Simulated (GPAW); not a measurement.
# A spectrum of TlBr on a coarse and a fine mesh

TlBr in the cubic space group Pm3̄m, with a = 3.980 Å. Two runs with LDA in GPAW differ in the mesh of k-points alone. The plot shows ε₂, with Lorentzian lines of 0.20 eV full width.

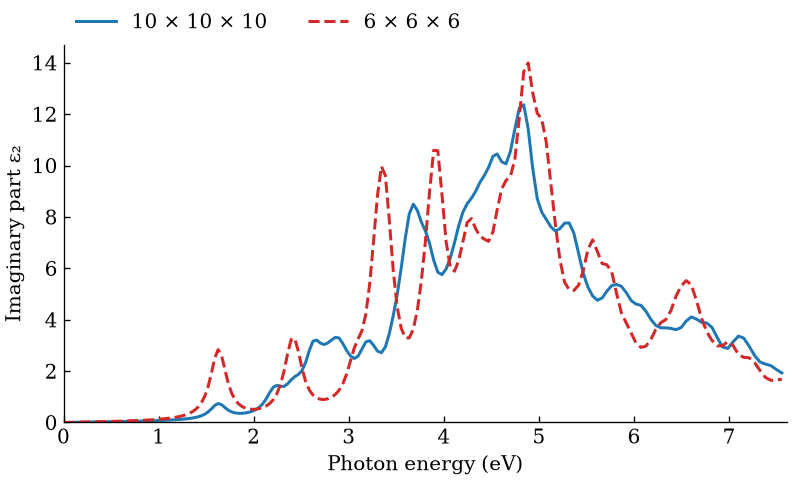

The two curves differ by up to 52 % of the tallest peak. The coarse mesh has peaks at 1.6, 2.4, 3.4 and 3.9 eV where the fine one gives less than two thirds of the height. With few points each transition shows as a line of its own, so such peaks belong largely to the sampling, not to the crystal. The finer curve still shows ripples too, so it isn't settled either. The dielectric constant ε∞ is less sensitive: 6.26 on the coarse mesh and 6.04 on the fine one.

Unless a measurement is named, the values are calculated.

Measured cost of this study's runs, whether or not they are used above (GPAW, LDA, TlBr, 2 atoms, cutoff 450 eV), all on 1 thread of Arm Neoverse V2, shared host:

| run | k-mesh | local-field cutoff | wall time |
| --- | --- | --- | --- |
| SCF | 6×6×6 | – | 3.9 s |
| states at fixed density | 10×10×10 | – | 57 s |
| dielectric function | 10×10×10 | 80 eV | 8.7 s |
| states at fixed density | 6×6×6 | – | 21 s |
| dielectric function | 6×6×6 | 80 eV | 5.1 s |

Each time is that of one step. Some steps read the files of earlier runs, which need not all be listed here.
